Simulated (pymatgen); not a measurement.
# CaCu₄P₂ seen with X-rays and with neutrons

CaCu₄P₂ (space group P4₂/mnm, No. 136); a = 7.249 Å and c = 3.777 Å (computed by DFT). The two patterns below are simulations from the same structure, for Co Kα radiation (1.7903 Å) and neutrons of 1.622 Å (without magnetic scattering). The axis Q = 4π sin θ/λ doesn’t depend on the wavelength, so lines of the same planes stand at the same place.

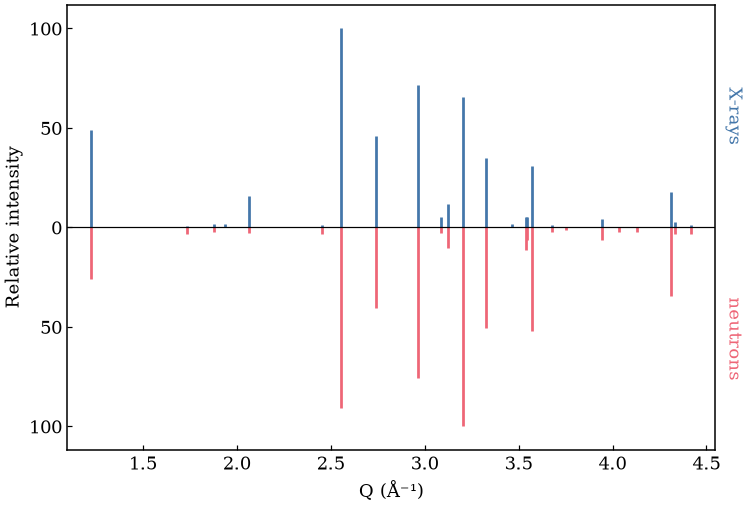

In the range that both cover, (211) (d = 2.460 Å) is the strongest line with X-rays and (311) (d = 1.960 Å) with neutrons. (311) goes from 66 % with X-rays to 100 % with neutrons. X-rays scatter from electrons, so Cu with 29 of them outweighs P with 15, and the atoms' scattering falls off towards high Q. Neutrons scatter from nuclei, without such a fall-off, and with scattering lengths that have nothing to do with the number of electrons: 7.7 fm for Cu, 4.7 fm for Ca and 5.1 fm for P. The X-ray pattern was computed with B factors of 0.7 to 0.8 Å², the neutron pattern with B factors of 0.5 to 0.7 Å². Both patterns are scaled to their strongest line in the range shown; lines under about 1 % are missing. The run says nothing on whether this crystal structure is the stable one.

Run times and hardware (pymatgen, CaCu4P2), all on 1 thread of Arm Neoverse V1, shared host:

| run | wall time |
| --- | --- |
| X-ray powder pattern | 1.4 s |
| neutron powder pattern | 1.4 s |
